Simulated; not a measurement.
# Charge state 0 of H_i (antibonding, by C) in SiC (P6_3mc)

How does the lattice of SiC (P6_3mc) respond to H_i (antibonding, by C) at charge 0, and which states lie at the filling edge? The model is a cell of 108 host atoms with 1 H put in.

Program: an electronic-structure code. Level of theory: plane-wave PAW DFT, r2SCAN; relaxation and single points of a defect supercell. Results are calculated unless marked as measured.

### Step 1. Starting point

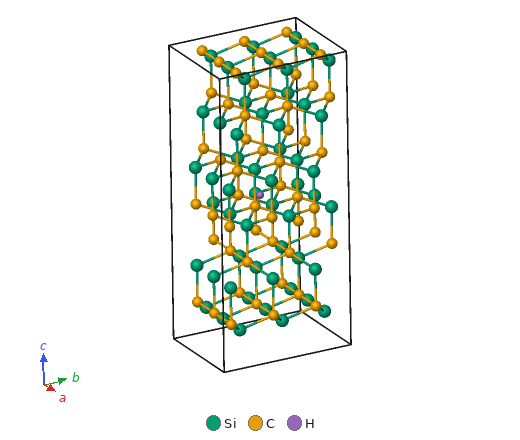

The cell as given, slightly off an axis (silicon teal, carbon orange, hydrogen purple).

The cell holds 109 atoms: 54 Si, 54 C and 1 H. Cell: a = 9.375 Å, b = 9.375 Å, c = 15.334 Å, α = 90.0°, β = 90.0°, γ = 120.0°. It derives from SiC (space group P6_3mc). Nearest the centre at fractional (0.491, 0.509, 0.566): H109 at 0.00 Å, C59 at 1.12 Å, Si51 at 1.87 Å, Si101 at 1.87 Å, Si53 at 1.87 Å, C57 at 2.30 Å, C71 at 2.31 Å, C23 at 2.31 Å.

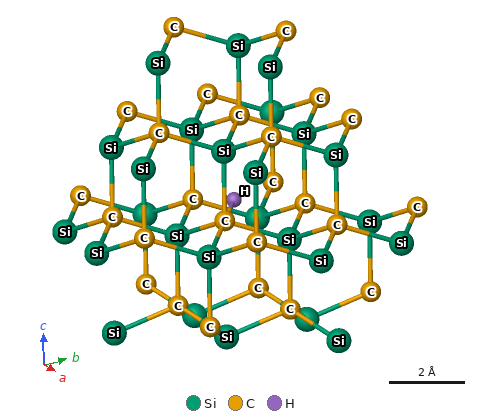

The atoms within 5 Å of the centre.

Screening for the image-charge correction: ε∞ = (7.09, 7.09, 7.35), ε0 = (10.43, 10.43, 10.95), computed on the host (DFPT, PBEsol, on the r2SCAN cell), and a cell off the functional's own equilibrium shifts the ionic part.

The relaxed host is scaled by +1.5 % along all axes; the dielectric constants are those of the unstrained host.

The cell's shortest repeat is 9.4 Å.

Spin is on, and the cell's moment is fixed at 1 μB.

### Step 2. Geometry, r2SCAN

Random displacements of about 0.05 Å break the site symmetry at the start, so that the relaxation can reach a distorted minimum if there is one. Forces are taken at one point at (¼, ¼, ¼). The electron count is odd, so at least one spin is unpaired; this run locks the moment at 1 μB.

q0_M1.relax/input.yaml reads:

```yaml
crystal:
  lattice:
    - [9.37453485, 0.0, 0.0]
    - [-4.68726743, 8.11858533, 0.0]
    - [0.0, 0.0, 15.33448237]
  atoms:
    - { symbol: Si, position: [0.11111111, 0.22222222, 0.8329854] }
    - { symbol: Si, position: [0.22222222, 0.11111111, 0.3329854] }
    - { symbol: Si, position: [0.22222222, 0.11111111, 0.66650102] }
[... 1 atom line left out ...]
    - { symbol: Si, position: [0.0, 0.0, 0.49972248] }
[... 3 atom lines left out ...]
    - { symbol: C, position: [0.11111111, 0.22222222, 0.70799668] }
[... 1 atom line left out ...]
    - { symbol: C, position: [0.22222222, 0.11111111, 0.54152848] }
[... 2 atom lines left out ...]
    - { symbol: Si, position: [0.22222222, 0.44444444, 0.3329854] }
    - { symbol: Si, position: [0.22222222, 0.44444444, 0.66650102] }
[... 1 atom line left out ...]
    - { symbol: Si, position: [0.0, 0.33333333, 0.49972248] }
[... 3 atom lines left out ...]
    - { symbol: C, position: [0.11111111, 0.55555556, 0.70799668] }
[... 1 atom line left out ...]
    - { symbol: C, position: [0.22222222, 0.44444444, 0.54152848] }
[... 3 atom lines left out ...]
    - { symbol: Si, position: [0.22222222, 0.77777778, 0.66650102] }
[... 1 atom line left out ...]
    - { symbol: Si, position: [0.0, 0.66666667, 0.49972248] }
[... 5 atom lines left out ...]
    - { symbol: C, position: [0.22222222, 0.77777778, 0.54152848] }
[... 1 atom line left out ...]
    - { symbol: Si, position: [0.44444444, 0.22222222, 0.8329854] }
[... 1 atom line left out ...]
    - { symbol: Si, position: [0.55555556, 0.11111111, 0.66650102] }
[... 1 atom line left out ...]
    - { symbol: Si, position: [0.33333333, 0.0, 0.49972248] }
[... 3 atom lines left out ...]
    - { symbol: C, position: [0.44444444, 0.22222222, 0.70799668] }
[... 1 atom line left out ...]
    - { symbol: C, position: [0.55555556, 0.11111111, 0.54152848] }
[... 1 atom line left out ...]
    - { symbol: Si, position: [0.44444444, 0.55555556, 0.8329854] }
    - { symbol: Si, position: [0.55555556, 0.44444444, 0.3329854] }
    - { symbol: Si, position: [0.55555556, 0.44444444, 0.66650102] }
[... 1 atom line left out ...]
    - { symbol: Si, position: [0.33333333, 0.33333333, 0.49972248] }
[... 2 atom lines left out ...]
    - { symbol: C, position: [0.33333333, 0.33333333, 0.37436694] }
    - { symbol: C, position: [0.44444444, 0.55555556, 0.70799668] }
[... 1 atom line left out ...]
    - { symbol: C, position: [0.55555556, 0.44444444, 0.54152848] }
[... 2 atom lines left out ...]
    - { symbol: Si, position: [0.55555556, 0.77777778, 0.3329854] }
    - { symbol: Si, position: [0.55555556, 0.77777778, 0.66650102] }
[... 1 atom line left out ...]
    - { symbol: Si, position: [0.33333333, 0.66666667, 0.49972248] }
[... 2 atom lines left out ...]
    - { symbol: C, position: [0.33333333, 0.66666667, 0.37436694] }
    - { symbol: C, position: [0.44444444, 0.88888889, 0.70799668] }
[... 1 atom line left out ...]
    - { symbol: C, position: [0.55555556, 0.77777778, 0.54152848] }
[... 5 atom lines left out ...]
    - { symbol: Si, position: [0.66666667, 0.0, 0.49972248] }
[... 7 atom lines left out ...]
    - { symbol: Si, position: [0.77777778, 0.55555556, 0.8329854] }
[... 1 atom line left out ...]
    - { symbol: Si, position: [0.88888889, 0.44444444, 0.66650102] }
[... 1 atom line left out ...]
    - { symbol: Si, position: [0.66666667, 0.33333333, 0.49972248] }
[... 2 atom lines left out ...]
    - { symbol: C, position: [0.66666667, 0.33333333, 0.37436694] }
    - { symbol: C, position: [0.77777778, 0.55555556, 0.70799668] }
[... 1 atom line left out ...]
    - { symbol: C, position: [0.88888889, 0.44444444, 0.54152848] }
[... 2 atom lines left out ...]
    - { symbol: Si, position: [0.88888889, 0.77777778, 0.3329854] }
    - { symbol: Si, position: [0.88888889, 0.77777778, 0.66650102] }
[... 1 atom line left out ...]
    - { symbol: Si, position: [0.66666667, 0.66666667, 0.49972248] }
[... 2 atom lines left out ...]
    - { symbol: C, position: [0.66666667, 0.66666667, 0.37436694] }
    - { symbol: C, position: [0.77777778, 0.88888889, 0.70799668] }
[... 1 atom line left out ...]
    - { symbol: C, position: [0.88888889, 0.77777778, 0.54152848] }
[... 1 atom line left out ...]
    - { symbol: H, position: [0.490717, 0.509283, 0.565909] }
  host:
    repeats: [3, 3, 1]
    atoms:
      - { symbol: Si, position: [0.33333333, 0.66666667, 0.8329854] }
      - { symbol: Si, position: [0.66666667, 0.33333333, 0.3329854] }
      # ... 10 more atoms of the perfect host
basis:
  ecutwfc: 500
  xc_grid: 2
hamiltonian:
  xc: r2scan
  pseudopotentials: { kind: paw, paw: { folder: soft_1 } }
kpoints:
  mp_grid: { grid: [1, 1, 1], shift: [0.25, 0.25, 0.25] }
magnetization:
  spin_polarized: true
  initial_magnetization: 1
  spin_locking: { lock_magnetization: hard }
scf:
  occupations: { method: fixed }
  max_iter: 80
output:
  forces: true
  charged_corrections:
    epsilon: [7.09, 7.09, 7.35]
    static_epsilon: [10.43, 10.43, 10.95]
    defect_position: [0.490717, 0.509283, 0.565909]
relax:
  f_tol: 0.02
  max_steps: 80
  random_displacement: { amplitude: 0.05, seed: 6417 }
checkpoint:
  write: "../q0_M1.relax.run"
  compress: false
  write_wavefunctions: true
  write_every: 100000
```

Run with:

```sh
$ dft run input.yaml --threads 8 --pin off --max-ram 15073MiB --backend cpu --events-out ev --progress --plain --runs-dir out
```

Numbers of over 12 decimals in the logs are rounded to 6 here.

The log of the run:

```text
[... repeated set-up lines and file paths are left out, and long positions are rounded to six places ...]
Warning: This run holds its total moment fixed (magnetization.spin_locking.lock_magnetization: hard) and mixes its density by anderson or broyden (scf.mixing.algorithm, typed or taken by auto). [...]
Engine: dft, aarch64-unknown-linux-gnu
Pseudopotentials: kind: paw
Pseudopotential: Si, paw, valence charge 4, recommended cutoff 500 eV (meta_gga), soft_1/Si.paw
Pseudopotential: C, paw, valence charge 4, recommended cutoff 500 eV (meta_gga), soft_1/C.paw
Pseudopotential: H, paw, valence charge 1, recommended cutoff 500 eV (meta_gga), soft_1/H.paw
Functional definition: r2SCAN
  parameter k0 = 0.174
  parameter k1 = 0.065
  parameter a1 = 4.9479
  exchange = r2scan_x(k0 = k0, k1 = k1, a1 = a1)
  correlation = r2scan_c
Crystal: 109 atoms, lattice volume = 1167.076 Å³
Basis set: ecut = 500 eV, 29623 PW (Γ), exchange–correlation on 144×144×240 points (8 copies of the dense FFT grid, shifted against one another)
Bands: 326, of which v1, the nominal top of the filled ones, is band 217 counted from 1 (216 counted from 0)
Symmetry: 1 space group operations
k-points: 1
Non-local potential: Si, projectors of the file, l = 0: 2, l = 1: 2, l = 2: 1
Non-local potential: C, projectors of the file, l = 0: 2, l = 1: 2, l = 2: 1
Non-local potential: H, projectors of the file, l = 0: 2, l = 1: 1
PAW form: soft (Blöchl's): semilocal exchange-correlation on the pseudo side does not see the compensation charge
PAW frozen core: Si, regenerated for the run's functional (the file was generated under x = pbe(κ = 0.804, μ = 0.219515), c = pbe(β = 0.066725))
PAW frozen core: C, regenerated for the run's functional (the file was generated under x = pbe(κ = 0.804, μ = 0.219515), c = pbe(β = 0.066725))
PAW one-centre angular grid: Si, 302 points (default); XC on 160 Gauss nodes
PAW one-centre angular grid: C, 302 points (default); XC on 219 of its mesh's 2255 points in the sphere
PAW one-centre angular grid: H, 302 points (default); XC on 160 Gauss nodes
Initial density: superposition of atomic densities (chi_scale 0.1, normalization cell)
Starting moments: Σ|m| = 1 μB on 109 of 109 sites
Initial wavefunctions: pseudopotential atomic-orbital guess
Functional: x = r2scan, c = r2scan; τ floored in thin density (d = 2e-4 eV/Å³)
SCF iter   1: F=—  HF=-48212.309753 eV  |F-HF|=—  |Δ(HF+E_count)|=         —  Δρ=6.82e-2 (↑6.77e-2 ↓6.82e-2)  dr2=2.75e2  dr2_τ=6.83e0  dr2_m=3.07e-3  M=1.000 μB ∫|m|=1.001 μB  β_m=1.20  ethr=3.10e-3  ⟨swp⟩=5.0  Hψ=2220  notcnv=0  defer=210
preconditioner: auto → Resta (q_TF=auto, 2.313 Å⁻¹)  ε∞=3.9  [insulator: Δε(μ)=0.028 eV  Ē_g=13.363 eV  n_scr=244 (ndim 8)  ℏωp=22.6 eV  f_vac=0.000  ε∞_Penn≈3.9]
spin=Collinear: Resta preconditioning applied to the charge; magnetization (m = ρ↑ − ρ↓) channel mixes plain (no charge-response kernel on spin).
SCF iter   2: F=—  HF=-48157.973855 eV  |F-HF|=—  |Δ(HF+E_count)|=    5.43e1  Δρ=3.92e-2 (↑3.92e-2 ↓3.92e-2)  dr2=8.76e1  dr2_τ=3.70e-1  dr2_m=1.16e-3  M=1.000 μB ∫|m|=1.091 μB  β_m=1.20  ethr=3.10e-3  ⟨swp⟩=3.0  Hψ=1115  notcnv=0  defer=214  κ⁻¹=1.0e0(r=1)
SCF iter   3: F=—  HF=-48142.404189 eV  |F-HF|=—  |Δ(HF+E_count)|=    1.56e1  Δρ=1.53e-2 (↑1.53e-2 ↓1.53e-2)  dr2=7.60e0  dr2_τ=3.31e-2  dr2_m=5.36e-4  M=1.000 μB ∫|m|=1.179 μB  β_m=1.20  ethr=3.10e-3  ⟨swp⟩=3.0  Hψ=1004  notcnv=0  defer=212  κ⁻¹=5.9e-2(r=2)
SCF iter   4: F=—  HF=-48143.128512 eV  |F-HF|=—  |Δ(HF+E_count)|=   7.24e-1  Δρ=1.02e-2 (↑1.02e-2 ↓1.01e-2)  dr2=2.75e0  dr2_τ=1.42e-2  dr2_m=8.28e-5  M=1.000 μB ∫|m|=1.169 μB  β_m=1.20  ethr=1.75e-3  ⟨swp⟩=2.5  Hψ=936  notcnv=0  defer=214  κ⁻¹=3.9e-3(r=3)
SCF iter   5: F=—  HF=-48143.582228 eV  |F-HF|=—  |Δ(HF+E_count)|=   4.54e-1  Δρ=1.18e-3 (↑1.18e-3 ↓1.16e-3)  dr2=8.32e-2  dr2_τ=6.55e-4  dr2_m=2.29e-4  M=1.000 μB ∫|m|=1.144 μB  β_m=1.20  ethr=6.36e-4  ⟨swp⟩=3.0  Hψ=880  notcnv=0  defer=214  κ⁻¹=1.1e-4(r=4)
SCF iter   6: F=—  HF=-48143.589293 eV  |F-HF|=—  |Δ(HF+E_count)|=   7.06e-3  Δρ=6.15e-4 (↑6.04e-4 ↓6.15e-4)  dr2=1.55e-2  dr2_τ=1.29e-4  dr2_m=2.17e-4  M=1.000 μB ∫|m|=1.156 μB  β_m=1.20  ethr=1.92e-5  ⟨swp⟩=3.5  Hψ=884  notcnv=0  defer=215  κ⁻¹=4.5e-5(r=5)
SCF iter   7: F=—  HF=-48143.591349 eV  |F-HF|=—  |Δ(HF+E_count)|=   2.06e-3  Δρ=4.96e-4 (↑4.96e-4 ↓4.96e-4)  dr2=7.49e-3  dr2_τ=4.23e-5  dr2_m=1.43e-5  M=1.000 μB ∫|m|=1.153 μB  β_m=1.20  ethr=3.59e-6  ⟨swp⟩=3.0  Hψ=879  notcnv=0  defer=215  κ⁻¹=8.8e-6(r=6)
SCF iter   8: F=—  HF=-48143.592833 eV  |F-HF|=—  |Δ(HF+E_count)|=   1.48e-3  Δρ=1.87e-4 (↑1.73e-4 ↓1.87e-4)  dr2=1.36e-3  dr2_τ=5.30e-6  dr2_m=3.44e-5  M=1.000 μB ∫|m|=1.153 μB  β_m=1.20  ethr=1.73e-6  ⟨swp⟩=2.0  Hψ=981  notcnv=0  defer=215  κ⁻¹=2.3e-6(r=7)
SCF iter   9: F=—  HF=-48143.593327 eV  |F-HF|=—  |Δ(HF+E_count)|=   4.94e-4  Δρ=6.93e-5 (↑6.70e-5 ↓6.93e-5)  dr2=2.34e-4  dr2_τ=1.69e-6  dr2_m=7.31e-7  M=1.000 μB ∫|m|=1.154 μB  β_m=1.20  ethr=3.13e-7  ⟨swp⟩=2.0  Hψ=821  notcnv=0  defer=215  κ⁻¹=8.7e-7(r=8)
[...]
relax step  15: F+E_penalty+E_count = -48147.83061613 eV  Δ(F+E_penalty+E_count) = -1.100e-3 eV  max|allowed force component| = 2.860e-1 eV/Å  Δτ_max = 0.0356 Å  (7 SCF iters, dr2 threshold 2.57e-6 eV, accepted)
relax step  16: F+E_penalty+E_count = -48147.83558745 eV  Δ(F+E_penalty+E_count) = -4.971e-3 eV  max|allowed force component| = 8.714e-2 eV/Å  Δτ_max = 0.0251 Å  (5 SCF iters, dr2 threshold 3.34e-5 eV, accepted)
relax step  17: F+E_penalty+E_count = -48147.83571849 eV  Δ(F+E_penalty+E_count) = -1.310e-4 eV  max|allowed force component| = 1.773e-2 eV/Å  Δτ_max = 0.0091 Å  (6 SCF iters, dr2 threshold 7.05e-7 eV, accepted)
[...]
relax step  18: F+E_penalty+E_count = -48147.83571849 eV  Δ(F+E_penalty+E_count) = -7.756e-9 eV  max|allowed force component| = 1.773e-2 eV/Å  Δτ_max = 0.0000 Å  (2 SCF iters, accepted)
NSCF: frozen V_eff on 1 k-points
the band table was solved once a step of the walk had ended and its energy, with any forces and stress, was formed, with the checks that follow a solve (3426 applications of the Hamiltonian). They found nothing against the state; [...]
iter 1 solved again at ethr=7.71e-12 eV; its pass at ethr=3.10e-3 eV (dr2=3.34e-8 eV) is discarded
SCF iter   1: F=—  HF=-48147.835718 eV  |F-HF|=—  |Δ(HF+E_count)|=         —  Δρ=9.90e-7 (↑9.90e-7 ↓9.86e-7)  dr2=3.33e-8  dr2_τ=2.33e-10  dr2_m=1.66e-11  M=1.000 μB ∫|m|=1.168 μB  β_m=1.20  ethr=7.71e-12  ⟨swp⟩=1.0  Hψ=1810  notcnv=0
SCF iter   2: F=-48147.835718 eV  HF=-48147.835718 eV  |F-HF|=7.00e-9  |Δ(HF+E_count)|=   5.62e-9  Δρ=7.39e-7 (↑7.37e-7 ↓7.39e-7)  dr2=1.86e-8  dr2_τ=1.26e-10  dr2_m=7.93e-13  M=1.000 μB ∫|m|=1.168 μB  ethr=7.70e-12  ⟨swp⟩=2.0  Hψ=1093  notcnv=0
SCF 19 converged in 2 iterations: F = -48147.835718 eV  dr2 = 1.86e-8
NSCF: frozen V_eff on 1 k-points
the band table was solved once a step of the walk had ended and its energy, with any forces and stress, was formed, with the checks that follow a solve (2090 applications of the Hamiltonian). They found nothing against the state; [...]
SCF converged after 2 iterations
Stability not checked: this state was not tested for a lower state beside it, because the mixer in use, unlike msr1, does not test its closes by its own steps (another_mixer; see scf.mixing.algorithm and scf.lower_state_search)
Magnetization: 1.0000 μB (217.0000 up, 216.0000 down)
Absolute magnetization: 1.1719 μB (∫|ρ↑−ρ↓|, with the PAW one-centre terms)
Spin contamination: 0.0059 ħ² per cell (⟨S²⟩ above its minimum at these occupations)
Per-site moments (μB) at R_I (Å): [(0.00103445, 0.786406), (0.000276644, 0.784943), (0.00288822, 0.785159), [... 106 left out ...]
Free energy (F): -48147.835718 eV
Harris-Foulkes:  -48147.835718 eV  (|F-HF|=7.00e-9)
Internal energy: -48147.835718 eV  (E = F + TS)
E sigma→0 (E₀):  -48147.835718 eV
Fermi energy:    10.477646 (↑ 10.477646, ↓ 8.554318) eV
--- Per-component energies (eV) ---
  E_band       = 1178.046478
  E_kinetic    = 7107.334580
  E_local      = -5317.102815  (includes V_loc(G=0)·N_el)
  E_nonlocal   = 2357.928200
  E_hartree    = 1775.449787
  E_xc         = -5446.894128
  E_vxc        = -6320.571832  (∫ρ·V_xc dr)
  E_paw        = -33465.460882  (= ΣΔE_a)
  E_vpaw       = -495.550908  (= ΣTr[D̂ρ^β])
  E_aug_tail   = 0.000749  (compensation charges beyond the density's cutoff)
  E_vtau       = 295.108774  (kinetic-family band-sum trace: ∫τ·v_τ [+ j·A + Jᵃ·Aᵃ] dr)
  E_ewald      = -15153.626033
  E_core_change = -5.465177  (= ΣΔE_core)
  E_smearing   = -0.000000  (= −TS)
  E_closure    = -0.000000  (closes the sum)
  Σ components = -48147.835718   (vs F -48147.835718, Δ=0.00e0)
--- Forces (eV/Å), atoms counted from 1 ---
  atom   1  Si    -0.00215096     0.00034200    -0.00026760
  atom   2  Si    -0.00058546    -0.00353550    -0.00280189
  [... 12 atoms left out ...]
  atom  15  Si     0.00028616    -0.00232652    -0.00572296
  [... 7 atoms left out ...]
  atom  23  C     -0.00630525     0.00347804     0.00311707
  [... 27 atoms left out ...]
  atom  51  Si    -0.01772685     0.01276152    -0.00176183
  [... 1 atom left out ...]
  atom  53  Si     0.00530511     0.00379553    -0.00864204
  [... 3 atoms left out ...]
  atom  57  C      0.00801590    -0.00460041    -0.00510634
  [... 1 atom left out ...]
  atom  59  C     -0.01009473     0.00716404     0.00551020
  [... 3 atoms left out ...]
  atom  63  Si     0.00246447    -0.00050930    -0.00557016
  [... 7 atoms left out ...]
  atom  71  C     -0.00557174     0.00438897     0.00318691
  [... 29 atoms left out ...]
  atom 101  Si    -0.00124738    -0.00902044    -0.00782425
  [... 7 atoms left out ...]
  atom 109  H     -0.00121855     0.00100894    -0.01297113
  max |Σ_I F_I| component: 3.73e-2 eV/Å
--- Band table (eV) ---
  k-point 0 ↑: bands = ["-6.7022", "-6.4356", "-6.2554", "-6.1819", [... 318 left out ...] "17.2336", "17.2860", "17.3131", "17.3269"]
  k-point 0 ↓: bands = ["-6.6759", "-6.4107", "-6.2274", "-6.1753", [... 318 left out ...] "17.2422", "17.2976", "17.3264", "17.3405"]
--- Relaxed structure (18 steps of the walk, 18 accepted, 0 SCFs on fresh bases) ---
  F+E_penalty+E_count = -48147.83571849 eV   max|allowed force component| = 1.773e-2 eV/Å
  atoms:
    - { symbol: Si, position: [0.110625, 0.222124, 0.833014] }
    - { symbol: Si, position: [0.220407, 0.111430, 0.331233] }
    [... 12 atoms left out ...]
    - { symbol: Si, position: [0.221282, 0.444653, 0.665937] }
    [... 7 atoms left out ...]
    - { symbol: C, position: [0.221913, 0.445026, 0.540679] }
    [... 27 atoms left out ...]
    - { symbol: Si, position: [0.555238, 0.444574, 0.709100] }
    [... 1 atom left out ...]
    - { symbol: Si, position: [0.327902, 0.332126, 0.494786] }
    [... 3 atoms left out ...]
    - { symbol: C, position: [0.440830, 0.559051, 0.710239] }
    [... 1 atom left out ...]
    - { symbol: C, position: [0.554549, 0.445434, 0.522730] }
    [... 3 atoms left out ...]
    - { symbol: Si, position: [0.555222, 0.778610, 0.665937] }
    [... 7 atoms left out ...]
    - { symbol: C, position: [0.554936, 0.778050, 0.540673] }
    [... 29 atoms left out ...]
    - { symbol: Si, position: [0.667847, 0.672064, 0.494750] }
    [... 7 atoms left out ...]
    - { symbol: H, position: [0.554238, 0.446044, 0.593799] }
```

Wall time 8.7 min (8 threads of Arm Neoverse V2, shared host); peak memory 5.6 GiB; 67 min of CPU time.

Relaxation path:

```
step  energy less that of the first step (eV)  largest force component (eV/Å)
   1                                   0.0000                          2.2872
   2                                  -2.6347                          1.0866
   3                                  -2.9957                          5.2711
   4                                  -3.5014                          0.7377
   5                                  -3.5211                          0.1247
   6                                  -3.5267                          0.1213
   7                                  -3.5568                          0.5600
   8                                  -3.5782                          0.6218
   9                                  -3.6447                          1.3483
  10                                  -3.7830                          2.2500
  11                                  -3.9377                          2.4318
  12                                  -4.1514                          1.1461
  13                                  -4.2335                          0.3017
  14                                  -4.2362                          0.1927
  15                                  -4.2373                          0.2860
  16                                  -4.2422                          0.0871
  17                                  -4.2424                          0.0177
  18                                  -4.2424                          0.0177
```

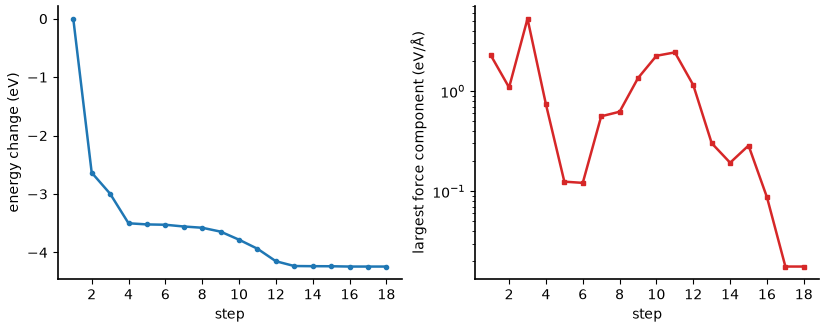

Energy and largest force along the relaxation.

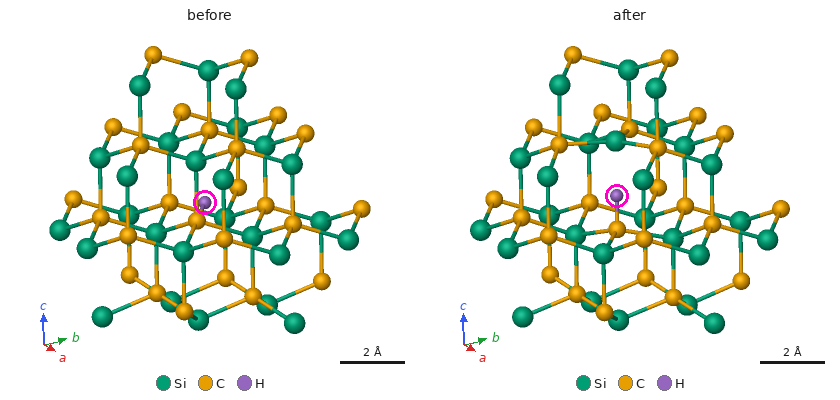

Before and after: the atoms that start within 5 Å of the centre. H109, which moves most, is ringed if it is among them.

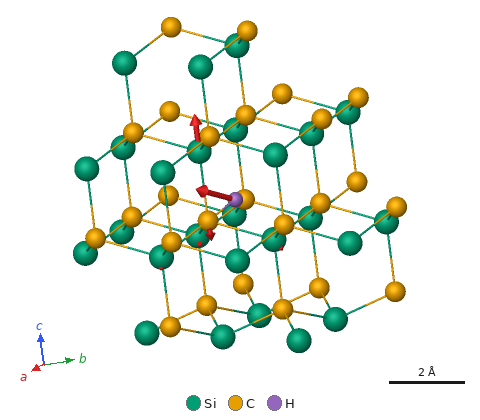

Displacements in the relaxation from the typed sites near the centre, exaggerated; the longest in the cell stands for 1.12 Å.

The atoms that moved most (Å, from the sites as typed, ahead of the random displacement):

```csv
atom,dx,dy,dz,length
H109,0.893,-0.513,0.428,1.115
Si51,-0.003,0.001,0.654,0.654
C59,-0.013,0.008,-0.288,0.288
Si101,-0.013,0.044,-0.076,0.089
Si53,-0.044,-0.010,-0.075,0.088
Si89,0.014,-0.008,-0.074,0.075
C57,-0.049,0.028,0.035,0.067
C45,-0.006,-0.056,0.033,0.065
```

The largest force component ends at 0.0177 eV/Å, within the tolerance of 0.02 eV/Å. The energy fell by 4.24 eV, counted from the randomly displaced start.

Neighbours of H109 at the end:

| atom | distance (Å) |
| --- | --- |
| C59 | 1.090 |
| Si51 | 1.768 |
| Si101 | 2.382 |
| Si53 | 2.384 |
| Si89 | 2.387 |
| C57 | 2.563 |
| C93 | 2.584 |
| C45 | 2.587 |

Among the bonds that opened: Si51–C59 1.92 to 2.86 Å.

[end of part 1 of 2]

[Logs are printed without paths, hosts, clocks, repeated set-up lines and the standing remarks that a program may print on its own settings, such as how far it seeks lower states.]

[Hosts, paths, dates, database ids (printed as entryN), source tags and the programs' standing remarks are cut or masked in the printed files.]

[A defect's name tells the site on which it was built; relaxed atoms can leave that site.]

[For some hosts the program warned that the k-mesh of the response run may be too coarse for force constants and the static dielectric constant; such warnings are not shown here.]
